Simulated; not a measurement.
# Structure of GaIr

GaIr, cubic, space group Pm3̄m (No. 221), a = 3.020 Å. Cell and atoms were relaxed with PBEsol.

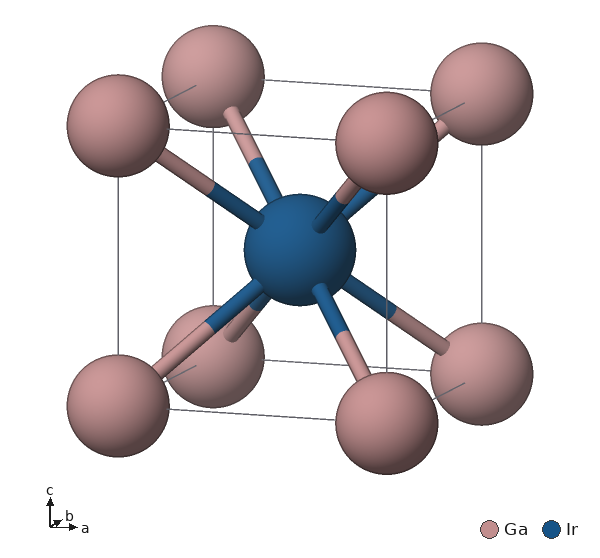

The picture shows more atoms than one cell owns: a corner is shared by eight cells, an edge by four and a face by two. That gives:

| element | place | drawn | share of each | atoms |
| --- | --- | --- | --- | --- |
| Ga | at a corner | 8 | 1/8 | 1 |
| Ir | inside | 1 | 1 | 1 |

So the cell holds 1 Ga and 1 Ir, which is one formula unit of GaIr.

Its volume is 27.56 Å³ and the atoms in it weigh 261.94 u, so the density is 261.94 × 1.6605 / 27.56 = 15.78 g/cm³.

Cost of the run (cell relaxation, PBEsol, GaIr, 2 atoms, k-mesh 12×12×12, cutoff 1088.5 eV): 9.3 s of wall time on 4 threads of AMD EPYC 7R43 (Zen 3), shared host.
